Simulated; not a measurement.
# C₈H₁₀: one molecule under many settings

How do the results and run time of C₈H₁₀ respond when the settings are drawn wide?

The runs use an electronic-structure code, Gaussian basis; the settings change from run to run.

**1. The geometry**

An earlier PBE0-D4 in a triple-zeta def2 set relaxation fixed the geometry.

SMILES `Cc1cccc(C)c1`, 18 atoms, charge 0, spin multiplicity 1.

Atoms are counted from 1 here; the program's logs count them from 0.

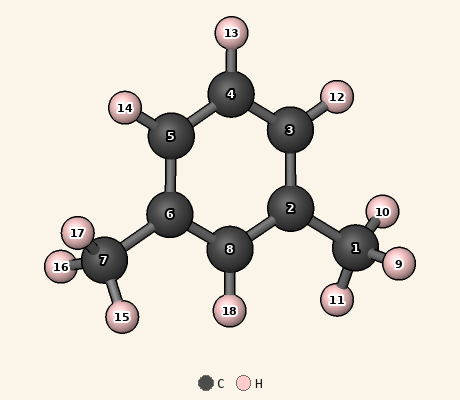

The geometry (carbon dark grey, hydrogen pink); atoms are numbered from 1 in the order of the file.

As a file:

```xyz
18
charge 0, multiplicity 1
C     1.38070   -2.08984   -0.89475
C     0.83536   -0.76131   -0.46681
C     1.61305    0.38943   -0.54601
C     1.11157    1.60667   -0.11387
C    -0.17303    1.69206    0.39850
C    -0.97555    0.55879    0.48118
C    -2.37976    0.64581    0.99706
C    -0.45278   -0.65442    0.04637
H     1.86262   -2.60267   -0.05630
H     2.12889   -1.97779   -1.68164
H     0.59000   -2.74463   -1.26595
H     2.61949    0.32944   -0.94736
H     1.72755    2.49693   -0.17685
H    -0.55946    2.64813    0.73642
H    -2.68357   -0.28231    1.48499
H    -3.08499    0.83153    0.18074
H    -2.48996    1.46089    1.71471
H    -1.07012   -1.54668    0.10955
```

**2. B3LYP5/6-31G***

Options: a grid of angular degree 23, a point charge of 1.00 e beside it.

File in.yaml:

```yaml
crystal:
  periodic: [false, false, false]
  atoms:
    - {symbol: C, position_ang: [1.380698, -2.089841, -0.894745]}
    - {symbol: C, position_ang: [0.835360, -0.761311, -0.466809]}
    - {symbol: C, position_ang: [1.613055, 0.389435, -0.546010]}
    - {symbol: C, position_ang: [1.111567, 1.606665, -0.113868]}
    - {symbol: C, position_ang: [-0.173033, 1.692061, 0.398496]}
    - {symbol: C, position_ang: [-0.975549, 0.558790, 0.481175]}
    - {symbol: C, position_ang: [-2.379757, 0.645808, 0.997065]}
    - {symbol: C, position_ang: [-0.452785, -0.654423, 0.046369]}
    - {symbol: H, position_ang: [1.862625, -2.602667, -0.056298]}
    - {symbol: H, position_ang: [2.128888, -1.977795, -1.681643]}
    - {symbol: H, position_ang: [0.589997, -2.744633, -1.265949]}
    - {symbol: H, position_ang: [2.619488, 0.329438, -0.947357]}
    - {symbol: H, position_ang: [1.727548, 2.496926, -0.176853]}
    - {symbol: H, position_ang: [-0.559464, 2.648126, 0.736421]}
    - {symbol: H, position_ang: [-2.683570, -0.282314, 1.484991]}
    - {symbol: H, position_ang: [-3.084992, 0.831526, 0.180738]}
    - {symbol: H, position_ang: [-2.489955, 1.460890, 1.714714]}
    - {symbol: H, position_ang: [-1.070122, -1.546679, 0.109553]}
basis:
  gaussian: {orbitals: "6-31G*", final_grid: {core_spheres: 8, valence_spheres: 7, degree: 23}, point_charges: [{charge: 1.00, position_ang: [6.667, -0.442, -0.872]}]}
hamiltonian: {xc: {name: B3LYP5}}
output: {forces: true}
```

Launch:

```
$ dft run in.yaml --threads 2 --pin off --events-out ev --progress --plain --max-ram 32768MiB --backend cpu
```

What it wrote:

```text
Functional definition: B3LYP5
  name "B3LYP5"
  cite "Stephens, Devlin, Chabalowski & Frisch, J. Phys. Chem. 98, 11623 (1994) doi:10.1021/j100096a001"
  cite "Becke, Phys. Rev. A 38, 3098 (1988) doi:10.1103/PhysRevA.38.3098"
  cite "Lee, Yang & Parr, Phys. Rev. B 37, 785 (1988) doi:10.1103/PhysRevB.37.785"
  cite "Vosko, Wilk & Nusair, Can. J. Phys. 58, 1200 (1980) doi:10.1139/p80-159"
  parameter a0 = 0.2
  parameter ax = 0.72
  parameter ac = 0.81
  exchange = (1 - a0 - ax)*slater_x + ax*b88_x + a0*exact_x
  correlation = (1 - ac)*vwn5_c + ac*lyp_c
1476 factors; integrals over basis functions are off by at most 9.9e-4 eV
mean field evaluation 1: about -8443.4865 eV, gradient 6.3e1 eV
mean field evaluation 2: about -8442.4013 eV, gradient 6.6e1 eV
mean field evaluation 4: about -8453.3956 eV, gradient 4.4e0 eV
mean field evaluation 8: about -8453.8314 eV, gradient 4.6e-1 eV
mean field evaluation 16: about -8453.8318 eV, gradient 1.2e-4 eV
mean field -8453.83183169 eV, -310.6725896017 hartree, gradient 4.2e-5 eV, S^2 0.000000; 0 other end points of the search recorded, 0 dependent functions left out
the calculation of the forces begins
reference -8453.83201551 eV, -310.6725963568 hartree; 29, 29 occupied and 111, 111 virtual orbitals, 1476 factors
Total energy: -8453.83201551 eV, -310.6725963568 hartree
Atom 0 at     1.380698    -2.089841    -0.894745 Å, force     0.038712    -0.175358     0.009992 eV/Å
Atom 1 at     0.835360    -0.761311    -0.466809 Å, force     0.057770    -0.069805    -0.074081 eV/Å
Atom 2 at     1.613055     0.389435    -0.546010 Å, force     0.155129    -0.017550    -0.024643 eV/Å
Atom 3 at     1.111567     1.606665    -0.113868 Å, force     0.258964     0.342312    -0.012829 eV/Å
Atom 4 at    -0.173033     1.692061     0.398496 Å, force    -0.066988     0.332832     0.102345 eV/Å
Atom 5 at    -0.975549     0.558790     0.481175 Å, force    -0.146987     0.006176     0.057469 eV/Å
Atom 6 at    -2.379757     0.645808     0.997065 Å, force    -0.190967     0.007083     0.089990 eV/Å
Atom 7 at    -0.452785    -0.654423     0.046369 Å, force    -0.155725    -0.305942     0.007593 eV/Å
Atom 8 at     1.862625    -2.602667    -0.056298 Å, force     0.048730    -0.156194     0.109092 eV/Å
Atom 9 at     2.128888    -1.977795    -1.681643 Å, force     0.099472    -0.021044    -0.179836 eV/Å
Atom 10 at     0.589997    -2.744633    -1.265949 Å, force    -0.020600    -0.104619    -0.056913 eV/Å
Atom 11 at     2.619488     0.329438    -0.947357 Å, force     0.188626    -0.004647    -0.109357 eV/Å
Atom 12 at     1.727548     2.496926    -0.176853 Å, force     0.047352     0.130567    -0.008954 eV/Å
Atom 13 at    -0.559464     2.648126     0.736421 Å, force    -0.020651     0.085565     0.017170 eV/Å
Atom 14 at    -2.683570    -0.282314     1.484991 Å, force    -0.065397    -0.088915     0.058132 eV/Å
Atom 15 at    -3.084992     0.831526     0.180738 Å, force    -0.102534     0.021088    -0.073134 eV/Å
Atom 16 at    -2.489955     1.460890     1.714714 Å, force    -0.044790     0.083376     0.078910 eV/Å
Atom 17 at    -1.070122    -1.546679     0.109553 Å, force    -0.047375    -0.069520     0.000183 eV/Å
Dipole moment:    -0.357200    -0.019463     0.094925 e Å
```

Run time: 3 s. Hardware: 2 threads of AMD EPYC 7R13, shared host; peak memory 0.75 GiB.

Largest force 0.429 eV/Å, dipole 1.78 D.

**3. SVWN5/aug-pcseg-2**

This run has multiplicity 3, atoms shaken by 0.03 Å, high accuracy.

File in.yaml:

```yaml
crystal:
  periodic: [false, false, false]
  atoms:
    - {symbol: C, position_ang: [1.405313, -2.065473, -0.887563]}
    - {symbol: C, position_ang: [0.834052, -0.775047, -0.481526]}
    - {symbol: C, position_ang: [1.613213, 0.418518, -0.547534]}
    - {symbol: C, position_ang: [1.133859, 1.616097, -0.112170]}
    - {symbol: C, position_ang: [-0.197510, 1.709177, 0.434157]}
    - {symbol: C, position_ang: [-0.958820, 0.569953, 0.490814]}
    - {symbol: C, position_ang: [-2.384337, 0.665147, 1.026663]}
    - {symbol: C, position_ang: [-0.453604, -0.625333, 0.087240]}
    - {symbol: H, position_ang: [1.832316, -2.588258, -0.020135]}
    - {symbol: H, position_ang: [2.129996, -1.979646, -1.612856]}
    - {symbol: H, position_ang: [0.519859, -2.788876, -1.263301]}
    - {symbol: H, position_ang: [2.616900, 0.380576, -0.912058]}
    - {symbol: H, position_ang: [1.690774, 2.571465, -0.169967]}
    - {symbol: H, position_ang: [-0.507594, 2.684333, 0.787549]}
    - {symbol: H, position_ang: [-2.672097, -0.305301, 1.490569]}
    - {symbol: H, position_ang: [-3.102019, 0.809454, 0.201922]}
    - {symbol: H, position_ang: [-2.449993, 1.442269, 1.724815]}
    - {symbol: H, position_ang: [-1.066734, -1.634505, 0.163524]}
basis:
  gaussian: {orbitals: aug-pcseg-2}
magnetization: {spin_polarized: true, initial_magnetization: 2}
hamiltonian: {xc: {name: SVWN5}}
accuracy: high
```

Launch:

```
$ dft run in.yaml --threads 2 --pin off --events-out ev --progress --plain --max-ram 32768MiB --backend cuda --devices 0, --max-vram 18GiB
```

What it wrote:

```text
Functional definition: SVWN5
  name "SVWN5"
  cite "Dirac, Proc. Camb. Phil. Soc. 26, 376 (1930) doi:10.1017/S0305004100016108"
  cite "Slater, Phys. Rev. 81, 385 (1951) doi:10.1103/PhysRev.81.385"
  cite "Vosko, Wilk & Nusair, Can. J. Phys. 58, 1200 (1980) doi:10.1139/p80-159"
  exchange = slater_x
  correlation = vwn5_c
8628 factors; integrals over basis functions are off by at most 4.6e-9 eV
mean field evaluation 1: about -8350.6677 eV, gradient 7.5e1 eV
mean field evaluation 2: about -8234.6419 eV, gradient 1.6e2 eV
mean field evaluation 4: about -8376.4785 eV, gradient 2.4e1 eV
mean field evaluation 8: about -8379.2828 eV, gradient 1.3e0 eV
mean field evaluation 16: about -8379.2917 eV, gradient 1.3e-2 eV
mean field evaluation 32: about -8379.2917 eV, gradient 4.9e-8 eV
mean field evaluation 64: about -8379.0047 eV, gradient 1.9e0 eV
mean field -8379.29168319 eV, -307.9332896694 hartree, gradient 4.9e-8 eV, S^2 2.004821; 6 other end points of the search recorded, 4 dependent functions left out
reference -8379.29169234 eV, -307.9332900054 hartree; 30, 28 occupied and 564, 566 virtual orbitals, 8628 factors
Total energy: -8379.29169234 eV, -307.9332900054 hartree
```

Wall time 31 s (1 × H100 (card shared with other runs) with 2 threads of AMD EPYC 7R13, shared host); peak host memory 2.2 GiB.

⟨S²⟩ 2.005.

**4. wB97X/6-31G***

Options: unrestricted orbitals, atoms shaken by 0.08 Å.

File in.yaml:

```yaml
crystal:
  periodic: [false, false, false]
  atoms:
    - {symbol: C, position_ang: [1.461382, -1.911241, -0.828932]}
    - {symbol: C, position_ang: [0.737750, -0.675603, -0.427686]}
    - {symbol: C, position_ang: [1.640631, 0.361763, -0.622337]}
    - {symbol: C, position_ang: [1.182766, 1.614231, -0.157660]}
    - {symbol: C, position_ang: [-0.103868, 1.704280, 0.470591]}
    - {symbol: C, position_ang: [-0.958885, 0.620897, 0.523448]}
    - {symbol: C, position_ang: [-2.458666, 0.568730, 0.902299]}
    - {symbol: C, position_ang: [-0.448207, -0.565344, -0.031912]}
    - {symbol: H, position_ang: [1.764286, -2.480994, 0.025618]}
    - {symbol: H, position_ang: [2.199726, -2.038845, -1.793806]}
    - {symbol: H, position_ang: [0.594487, -2.659007, -1.157244]}
    - {symbol: H, position_ang: [2.683973, 0.308944, -1.016116]}
    - {symbol: H, position_ang: [1.726033, 2.471911, -0.172677]}
    - {symbol: H, position_ang: [-0.623584, 2.812618, 0.784276]}
    - {symbol: H, position_ang: [-2.551884, -0.216783, 1.366198]}
    - {symbol: H, position_ang: [-2.954762, 0.801756, 0.271277]}
    - {symbol: H, position_ang: [-2.528688, 1.386028, 1.596421]}
    - {symbol: H, position_ang: [-1.129560, -1.360769, 0.160582]}
basis:
  gaussian: {orbitals: "6-31G*"}
magnetization: {spin_polarized: true, initial_magnetization: 0}
hamiltonian: {xc: {name: wB97X}}
```

Launch:

```
$ dft run in.yaml --threads 2 --pin off --events-out ev --progress --plain --max-ram 32768MiB --backend cpu
```

What it wrote:

```text
Functional definition: wB97X
  name "wB97X"
  cite "Chai & Head-Gordon, J. Chem. Phys. 128, 084106 (2008) doi:10.1063/1.2834918"
  cite "Becke, J. Chem. Phys. 107, 8554 (1997) doi:10.1063/1.475007"
  parameter omega = 0.3/bohr
  parameter cx = 0.157706
  parameter cx1 = 0.726479
  parameter cx2 = 1.04760
  parameter cx3 = -5.70635
  parameter cx4 = 13.2794
  parameter css1 = -4.33879
  parameter css2 = 18.2308
  parameter css3 = -31.7430
  parameter css4 = 17.2901
  parameter cos1 = 2.37031
  parameter cos2 = -11.3995
  parameter cos3 = 6.58405
  parameter cos4 = -3.78132
  # The coefficients of nought are those of the uniform gas.
  exchange = spin_sum(e_x_unif_sr(omega)*poly(b97_u_x, 1 - cx, cx1, cx2, cx3, cx4)) + cx*exact_x_sr(omega)
      + exact_x_lr(omega)
  correlation = spin_sum(e_c_pw_same_spin*poly(b97_u_same, 1, css1, css2, css3, css4))
      + integral(e_c_pw_opposite_spin*poly(b97_u_opposite, 1, cos1, cos2, cos3, cos4))
1476 factors; integrals over basis functions are off by at most 8.7e-4 eV
367 factors; integrals over basis functions are off by at most 4.5e-6 eV
mean field evaluation 1: about -8447.2194 eV, gradient 2.9e1 eV
mean field evaluation 2: about -8449.9524 eV, gradient 1.8e1 eV
mean field evaluation 4: about -8451.3674 eV, gradient 1.5e0 eV
mean field evaluation 8: about -8451.6953 eV, gradient 5.9e-2 eV
mean field evaluation 16: about -8451.6953 eV, gradient 9.5e-5 eV
mean field -8451.69531924 eV, -310.5940742173 hartree, gradient 1.7e-5 eV, S^2 0.000000; 0 other end points of the search recorded, 0 dependent functions left out
reference -8451.69529319 eV, -310.5940732600 hartree; 29, 29 occupied and 111, 111 virtual orbitals, 1476 factors
Total energy: -8451.69529319 eV, -310.5940732600 hartree
```

It took 14 s on 2 threads of AMD EPYC 7R13, shared host; peak memory 0.78 GiB.

⟨S²⟩ 0.000.

**5. B3LYP5/def2-SVP**

This run has high accuracy.

File in.yaml:

```yaml
crystal:
  periodic: [false, false, false]
  atoms:
    - {symbol: C, position_ang: [1.380698, -2.089841, -0.894745]}
    - {symbol: C, position_ang: [0.835360, -0.761311, -0.466809]}
    - {symbol: C, position_ang: [1.613055, 0.389435, -0.546010]}
    - {symbol: C, position_ang: [1.111567, 1.606665, -0.113868]}
    - {symbol: C, position_ang: [-0.173033, 1.692061, 0.398496]}
    - {symbol: C, position_ang: [-0.975549, 0.558790, 0.481175]}
    - {symbol: C, position_ang: [-2.379757, 0.645808, 0.997065]}
    - {symbol: C, position_ang: [-0.452785, -0.654423, 0.046369]}
    - {symbol: H, position_ang: [1.862625, -2.602667, -0.056298]}
    - {symbol: H, position_ang: [2.128888, -1.977795, -1.681643]}
    - {symbol: H, position_ang: [0.589997, -2.744633, -1.265949]}
    - {symbol: H, position_ang: [2.619488, 0.329438, -0.947357]}
    - {symbol: H, position_ang: [1.727548, 2.496926, -0.176853]}
    - {symbol: H, position_ang: [-0.559464, 2.648126, 0.736421]}
    - {symbol: H, position_ang: [-2.683570, -0.282314, 1.484991]}
    - {symbol: H, position_ang: [-3.084992, 0.831526, 0.180738]}
    - {symbol: H, position_ang: [-2.489955, 1.460890, 1.714714]}
    - {symbol: H, position_ang: [-1.070122, -1.546679, 0.109553]}
basis:
  gaussian: {orbitals: def2-SVP}
hamiltonian: {xc: {name: B3LYP5}}
accuracy: high
```

The command is unchanged.

What it wrote:

```text
Functional definition: B3LYP5
  name "B3LYP5"
  cite "Stephens, Devlin, Chabalowski & Frisch, J. Phys. Chem. 98, 11623 (1994) doi:10.1021/j100096a001"
  cite "Becke, Phys. Rev. A 38, 3098 (1988) doi:10.1103/PhysRevA.38.3098"
  cite "Lee, Yang & Parr, Phys. Rev. B 37, 785 (1988) doi:10.1103/PhysRevB.37.785"
  cite "Vosko, Wilk & Nusair, Can. J. Phys. 58, 1200 (1980) doi:10.1139/p80-159"
  parameter a0 = 0.2
  parameter ax = 0.72
  parameter ac = 0.81
  exchange = (1 - a0 - ax)*slater_x + ax*b88_x + a0*exact_x
  correlation = (1 - ac)*vwn5_c + ac*lyp_c
4095 factors; integrals over basis functions are off by at most 1.9e-8 eV
mean field evaluation 1: about -8435.5997 eV, gradient 6.6e1 eV
mean field evaluation 2: about -8433.7959 eV, gradient 7.1e1 eV
mean field evaluation 4: about -8447.3343 eV, gradient 3.4e0 eV
mean field evaluation 8: about -8447.7128 eV, gradient 4.6e-1 eV
mean field evaluation 16: about -8447.7133 eV, gradient 3.7e-5 eV
mean field -8447.71330574 eV, -310.4477379202 hartree, gradient 4.5e-8 eV, S^2 0.000000; 0 other end points of the search recorded, 0 dependent functions left out
reference -8447.71336002 eV, -310.4477399148 hartree; 29, 29 occupied and 133, 133 virtual orbitals, 4095 factors
Total energy: -8447.71336002 eV, -310.4477399148 hartree
```

Wall time 14 s (2 threads of AMD EPYC 7R13, shared host); peak memory 0.99 GiB.

**6. wPBEh/6-31G**

Options: atoms shaken by 0.08 Å, a point charge of -1.00 e beside it, the search for lower states set to light.

File in.yaml:

```yaml
crystal:
  periodic: [false, false, false]
  atoms:
    - {symbol: C, position_ang: [1.439443, -2.143499, -0.824167]}
    - {symbol: C, position_ang: [0.949674, -0.831855, -0.500812]}
    - {symbol: C, position_ang: [1.574193, 0.443296, -0.543634]}
    - {symbol: C, position_ang: [1.169556, 1.446017, -0.200686]}
    - {symbol: C, position_ang: [-0.220023, 1.614742, 0.311955]}
    - {symbol: C, position_ang: [-0.968592, 0.555635, 0.404184]}
    - {symbol: C, position_ang: [-2.351633, 0.646825, 1.045438]}
    - {symbol: C, position_ang: [-0.504680, -0.578341, 0.036211]}
    - {symbol: H, position_ang: [1.973075, -2.538295, -0.112192]}
    - {symbol: H, position_ang: [2.081821, -1.920680, -1.537968]}
    - {symbol: H, position_ang: [0.652532, -2.658540, -1.193076]}
    - {symbol: H, position_ang: [2.616501, 0.397687, -0.998630]}
    - {symbol: H, position_ang: [1.673350, 2.502641, -0.197270]}
    - {symbol: H, position_ang: [-0.678412, 2.669671, 0.753180]}
    - {symbol: H, position_ang: [-2.608173, -0.182502, 1.459606]}
    - {symbol: H, position_ang: [-3.087854, 0.950758, 0.049562]}
    - {symbol: H, position_ang: [-2.436881, 1.419183, 1.805954]}
    - {symbol: H, position_ang: [-1.088339, -1.526087, 0.094461]}
basis:
  gaussian: {orbitals: 6-31G, point_charges: [{charge: -1.00, position_ang: [6.519, -0.694, 0.240]}]}
hamiltonian: {xc: {name: wPBEh}}
scf: {lower_state_search: light}
```

Launched as before.

What it wrote:

```text
Functional definition: wPBEh
  name "wPBEh"
  cite "Heyd, Scuseria & Ernzerhof, J. Chem. Phys. 118, 8207 (2003) doi:10.1063/1.1564060"
  cite "Krukau, Vydrov, Izmaylov & Scuseria, J. Chem. Phys. 125, 224106 (2006) doi:10.1063/1.2404663"
  cite "Heyd & Scuseria, J. Chem. Phys. 120, 7274 (2004) doi:10.1063/1.1668634"
  cite "Ernzerhof & Perdew, J. Chem. Phys. 109, 3313 (1998) doi:10.1063/1.476928"
  cite "Perdew, Burke & Ernzerhof, Phys. Rev. Lett. 77, 3865 (1996) doi:10.1103/PhysRevLett.77.3865"
  parent pbe
  parameter a = 0.25
  parameter omega = 0.11/bohr
  exchange = wpbe_x - a*pbe_x_sr(omega) + a*exact_x_sr(omega)
  correlation = pbe_c
1335 factors; integrals over basis functions are off by at most 2.2e-4 eV
157 factors; integrals over basis functions are off by at most 2.2e-7 eV
mean field evaluation 1: about -8430.1971 eV, gradient 6.5e1 eV
mean field evaluation 2: about -8426.3675 eV, gradient 7.3e1 eV
mean field evaluation 4: about -8441.1298 eV, gradient 5.6e0 eV
mean field evaluation 8: about -8441.6791 eV, gradient 1.1e0 eV
mean field evaluation 16: about -8441.6832 eV, gradient 1.4e-4 eV
mean field -8441.68323905 eV, -310.2261370566 hartree, gradient 6.4e-5 eV, S^2 0.000000; 0 other end points of the search recorded, 0 dependent functions left out
reference -8441.68326706 eV, -310.2261380859 hartree; 29, 29 occupied and 63, 63 virtual orbitals, 1335 factors
Total energy: -8441.68326706 eV, -310.2261380859 hartree
```

Wall time 2.5 s (2 threads of AMD EPYC 7R13, shared host); peak memory 0.75 GiB.

**7. revPBE/def2-TZVP**

File in.yaml:

```yaml
crystal:
  periodic: [false, false, false]
  atoms:
    - {symbol: C, position_ang: [1.380698, -2.089841, -0.894745]}
    - {symbol: C, position_ang: [0.835360, -0.761311, -0.466809]}
    - {symbol: C, position_ang: [1.613055, 0.389435, -0.546010]}
    - {symbol: C, position_ang: [1.111567, 1.606665, -0.113868]}
    - {symbol: C, position_ang: [-0.173033, 1.692061, 0.398496]}
    - {symbol: C, position_ang: [-0.975549, 0.558790, 0.481175]}
    - {symbol: C, position_ang: [-2.379757, 0.645808, 0.997065]}
    - {symbol: C, position_ang: [-0.452785, -0.654423, 0.046369]}
    - {symbol: H, position_ang: [1.862625, -2.602667, -0.056298]}
    - {symbol: H, position_ang: [2.128888, -1.977795, -1.681643]}
    - {symbol: H, position_ang: [0.589997, -2.744633, -1.265949]}
    - {symbol: H, position_ang: [2.619488, 0.329438, -0.947357]}
    - {symbol: H, position_ang: [1.727548, 2.496926, -0.176853]}
    - {symbol: H, position_ang: [-0.559464, 2.648126, 0.736421]}
    - {symbol: H, position_ang: [-2.683570, -0.282314, 1.484991]}
    - {symbol: H, position_ang: [-3.084992, 0.831526, 0.180738]}
    - {symbol: H, position_ang: [-2.489955, 1.460890, 1.714714]}
    - {symbol: H, position_ang: [-1.070122, -1.546679, 0.109553]}
basis:
  gaussian: {orbitals: def2-TZVP}
hamiltonian: {xc: {name: revPBE}}
```

Launch:

```
$ dft run in.yaml --threads 2 --pin off --events-out ev --progress --plain --max-ram 32768MiB --backend cuda --devices 0, --max-vram 18GiB
```

What it wrote:

```text
Functional definition: revPBE
  name "revPBE"
  cite "Zhang & Yang, Phys. Rev. Lett. 80, 890 (1998) doi:10.1103/PhysRevLett.80.890"
  cite "Perdew, Burke & Ernzerhof, Phys. Rev. Lett. 77, 3865 (1996) doi:10.1103/PhysRevLett.77.3865"
  parameter kappa = 1.245
  parameter beta = 0.06672455060314922
  exchange = pbe_x(kappa = kappa, mu = beta*pi^2/3)
  correlation = pbe_c(beta = beta)
1880 factors; their error is unknown
mean field evaluation 1: about -8438.9908 eV, gradient 9.2e1 eV
mean field evaluation 2: about -8409.4778 eV, gradient 1.4e2 eV
mean field evaluation 4: about -8459.4763 eV, gradient 1.5e1 eV
mean field evaluation 8: about -8459.9824 eV, gradient 3.6e-1 eV
mean field evaluation 16: about -8459.9147 eV, gradient 7.9e-3 eV
mean field -8459.91473604 eV, -310.8961322133 hartree, gradient 1.9e-5 eV, S^2 0.000000; 0 other end points of the search recorded, 0 dependent functions left out
reference -8459.91480249 eV, -310.8961346554 hartree; 29, 29 occupied and 279, 279 virtual orbitals, 1880 factors
Total energy: -8459.91480249 eV, -310.8961346554 hartree
```

Wall time 4.6 s (1 × H100 (card shared with other runs) with 2 threads of AMD EPYC 7R13, shared host); peak host memory 0.82 GiB.

[end of part 1 of 2]
